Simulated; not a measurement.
Single-point calculation of Ni₁₂O (part 1 of 3)

The run: single-point calculation of Ni₁₂O (slab, 13 atoms in the cell). Method and program: DFT PBE, scalar-relativistic, plane waves, PAW, PAW set soft_1, spin-polarised.

The structure derives from an entry of the Crystallography Open Database. Figures and captions count atoms from 1; the log counts them from 0 in places.

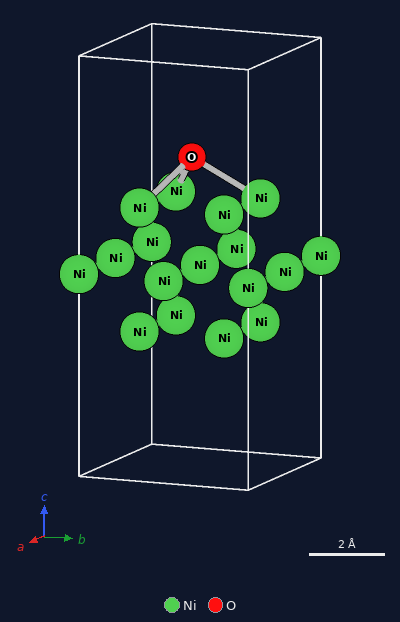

Fig. 1: The structure as given in the input (ball-and-stick view of the cell of the calculation, with the vacuum cut short, seen slightly off an axis).

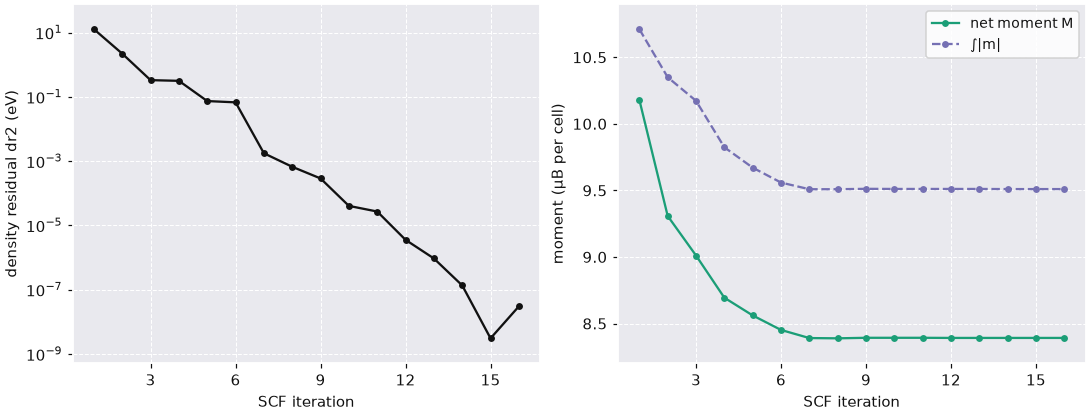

Fig. 2: Convergence of the self-consistent field: density residual dr2 and magnetic moment against the SCF iteration. The residual comes down, with one marked jump up, by a factor of about 10, at step 16. The net moment goes from 10.2 to 8.4 μB per cell.

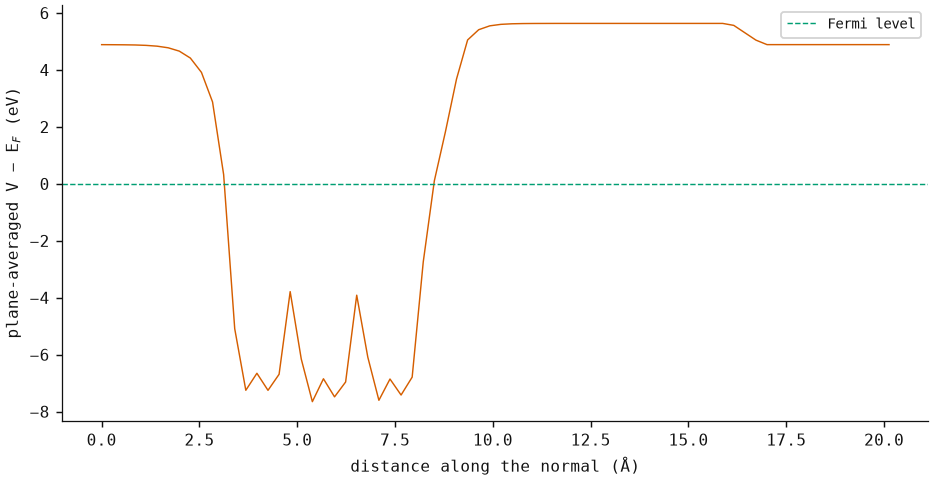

Fig. 3: Plane average of the electrostatic potential energy of an electron across the cell, from the Fermi level. The vacuum level lies 5.63 eV above the Fermi level on the upper side and 4.89 eV on the lower.

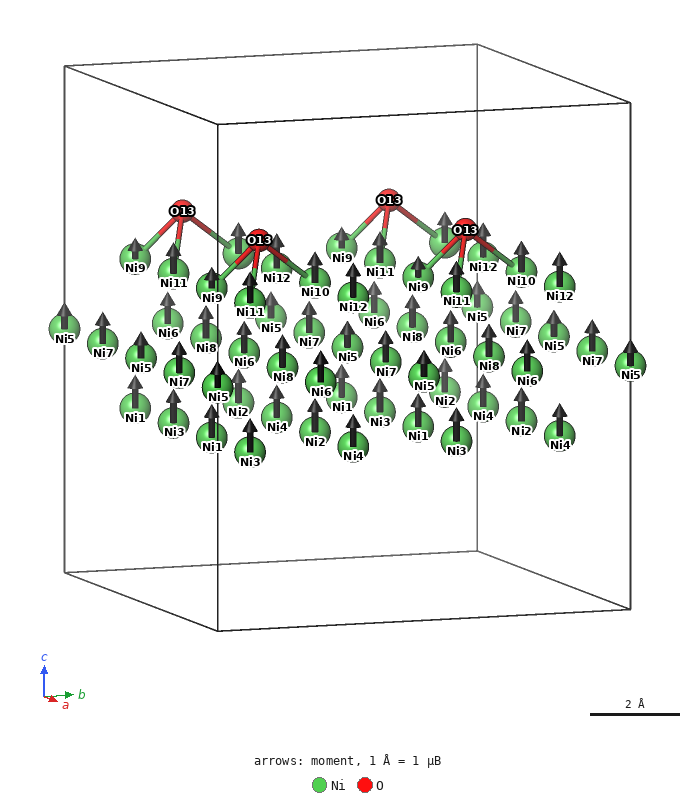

Fig. 4: Magnetic moments of the sites as black arrows (ball-and-stick view of the 2 × 2 repeat of the cell, with the vacuum cut short, seen slightly off an axis; atoms are numbered from 1 in the order of the input); small moments hardly show. The run is collinear, so the axis drawn is arbitrary. Site moments: Ni12 (0.80 μB); Ni2, Ni3 (0.78 μB); Ni1 (0.77 μB); Ni8 (0.76 μB); Ni4 (0.75 μB); Ni6, Ni7 (0.73 μB); Ni10, Ni11 (0.72 μB), among others. They are counted near the atoms and needn't add up to the moment of the cell.

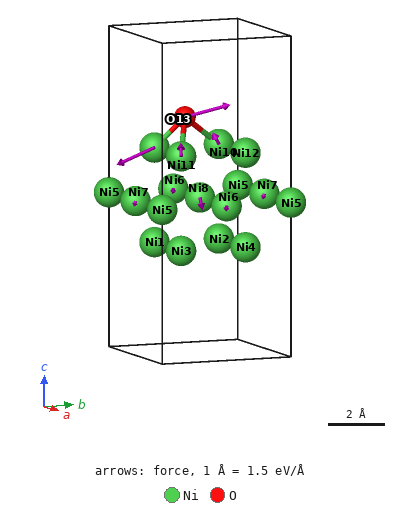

Fig. 5: Forces on the atoms as pink arrows (ball-and-stick view of the cell of the calculation, with the vacuum cut short, seen slightly off an axis; atoms are numbered from 1 in the order of the input); the smallest are left out. The largest act on O13 (2.77 eV/Å); Ni9 (2.44 eV/Å). The geometry is not a stationary point of this energy.

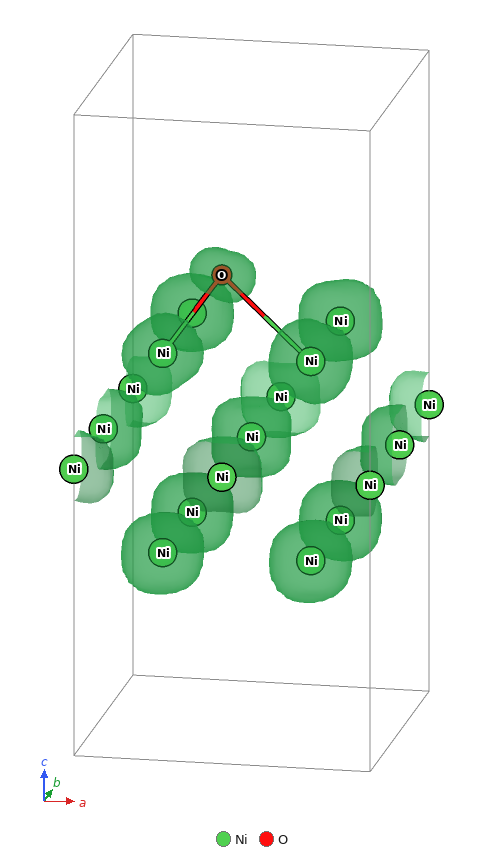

Fig. 6: Isosurface of the magnetisation density (up minus down) at +0.1 e/Å³ (green), seen slightly off an axis. Sticks mark near contacts. The cell of the calculation (13 atoms) carries 8.4 μB net. The fields are those of the smooth PAW valence density.

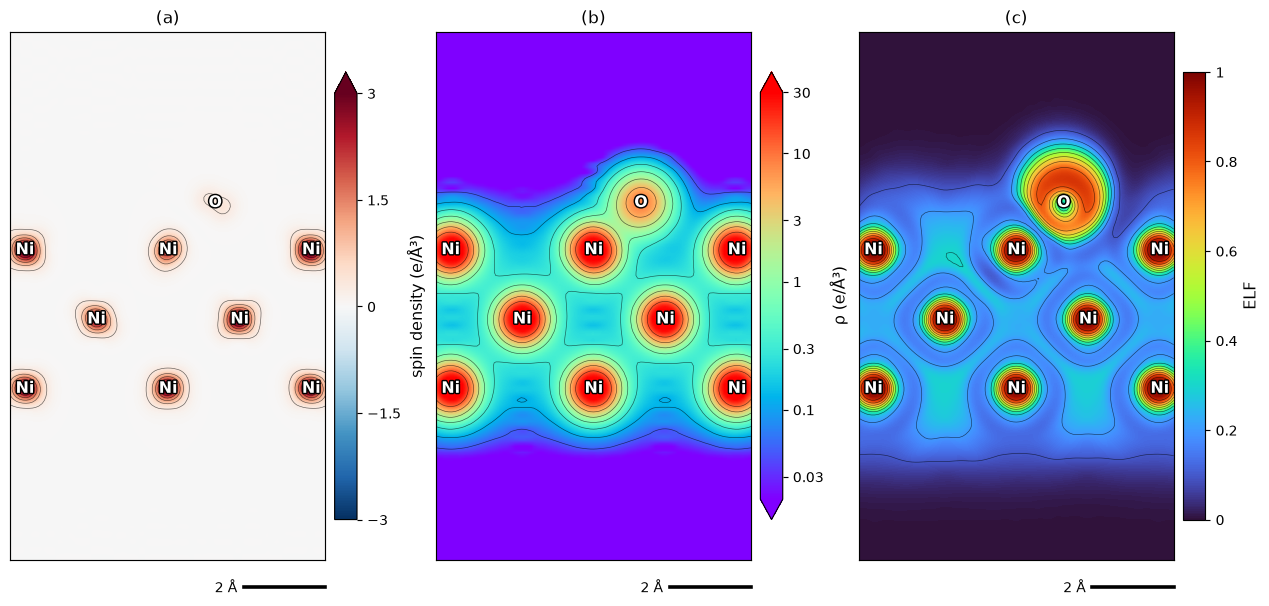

Fig. 7: (a) magnetisation density (up minus down); (b) valence charge density (pseudo); (c) ELF on the (11̄0) plane of the calculation cell, a cut from vacuum to vacuum. Ni–O (1.65 Å): the density is about 1.4 e/Å³ at the midpoint; the ELF is about 0.30 at the midpoint (a polar contact without a shared pair, in a metal). The density dies away to nearly zero in the vacuum. The strong features right at Ni lie inside the PAW spheres (semicore, d or f shells) and say nothing about bonding. The cell of the calculation (13 atoms) carries 8.4 μB net.

The input and output of the run follow.

Input:
```yaml
crystal:
  lattice:
    - [4.9764658027, 0.0, 0.0]
    - [0.0, 4.9764658027, 0.0]
    - [0.0, 0.0, 20.4094403098]
  atoms:
    - { symbol: Ni, position: [0.25, 0.25, 0.195987736], spin: 0.85 }
    - { symbol: Ni, position: [0.25, 0.75, 0.195987736], spin: 0.85 }
    - { symbol: Ni, position: [0.75, 0.25, 0.195987736], spin: 0.85 }
    - { symbol: Ni, position: [0.75, 0.75, 0.195987736], spin: 0.85 }
    - { symbol: Ni, position: [0.0, 0.0, 0.2795145679], spin: 0.76 }
    - { symbol: Ni, position: [0.0, 0.5, 0.2795145679], spin: 0.76 }
    - { symbol: Ni, position: [0.5, 0.0, 0.2795145679], spin: 0.76 }
    - { symbol: Ni, position: [0.5, 0.5, 0.2795145679], spin: 0.76 }
    - { symbol: Ni, position: [0.25, 0.25, 0.3630398579], spin: 0.85 }
    - { symbol: Ni, position: [0.25, 0.75, 0.3630398579], spin: 0.85 }
    - { symbol: Ni, position: [0.75, 0.25, 0.3630398579], spin: 0.85 }
    - { symbol: Ni, position: [0.75, 0.75, 0.3630398579], spin: 0.85 }
    - { symbol: O, position: [0.4166666667, 0.4166666667, 0.4198763013], spin: 2.0 }
basis:
  ecutwfc: 420
kpoints:
  mp_grid: { grid: [6, 6, 1] }
hamiltonian:
  xc: pbe
  pseudopotentials: { kind: paw, paw: { folder: soft_1 } }
scf:
  occupations: { method: gaussian, width: 0.1 }
output:
  forces: true
  eigenvalues: true
  populations: true
  write_density: true
  write_potential: true
  elf: true
  volumetric_format: npy
magnetization:
  spin_polarized: true
efield:
  axis: 3
  dipole_correction: true
  ramp_width: 0.04
```

Launch command:
```bash
dft run input.yaml --threads 8 --pin off --max-ram 22528MiB --backend cpu --events-out ev --progress --plain --runs-dir out
```

What the program printed:
```
Engine: dft, aarch64-unknown-linux-gnu
Pseudopotentials: kind: paw
Pseudopotential: Ni, paw, valence charge 18, recommended cutoff 420 eV (normal), [file]
Pseudopotential: O, paw, valence charge 6, recommended cutoff 420 eV (normal), [file]
Functional definition: PBE
  parameter kappa = 0.804
  parameter beta = 0.06672455060314922
  exchange = pbe_x(kappa = kappa, mu = beta*pi^2/3)
  correlation = pbe_c(beta = beta)
Crystal: 13 atoms, lattice volume = 505.444 Å³
Basis set: ecut = 420 eV, 9889 PW (Γ), exchange–correlation on 72×72×288 points (8 copies of the dense FFT grid, shifted against one another)
Bands: 141, of which v1, the nominal top of the filled ones, is band 111 counted from 1 (110 counted from 0)
Symmetry: 2 space group operations
k-points: 13 of 36 (time reversal used)
Non-local potential: Ni, projectors of the file, l = 0: 3, l = 1: 2, l = 2: 3, l = 3: 1
Non-local potential: O, projectors of the file, l = 0: 2, l = 1: 2, l = 2: 1
PAW form: soft (Blöchl's): semilocal exchange-correlation on the pseudo side does not see the compensation charge
PAW one-centre angular grid: Ni, 590 points (default); XC on 64 Gauss nodes
PAW one-centre angular grid: O, 110 points (default); XC on 64 Gauss nodes
Initial density: superposition of atomic densities (neutral atoms: chi_scale 0, normalization atom)
Starting moments: Σ|m| = 11.84 μB on 13 of 13 sites
Initial wavefunctions: pseudopotential atomic-orbital guess
Functional: x = pbe(κ = 0.804, μ = 0.2195149727645171), c = pbe(β = 0.06672455060314922)
```

Run time: the PBE single point behind this (13 atoms in its input) took 1.8 min of wall time on 8 threads of Arm Neoverse N1, with a peak memory of 3.4 GiB. The host was shared, so the time is rough. The program was a development build.
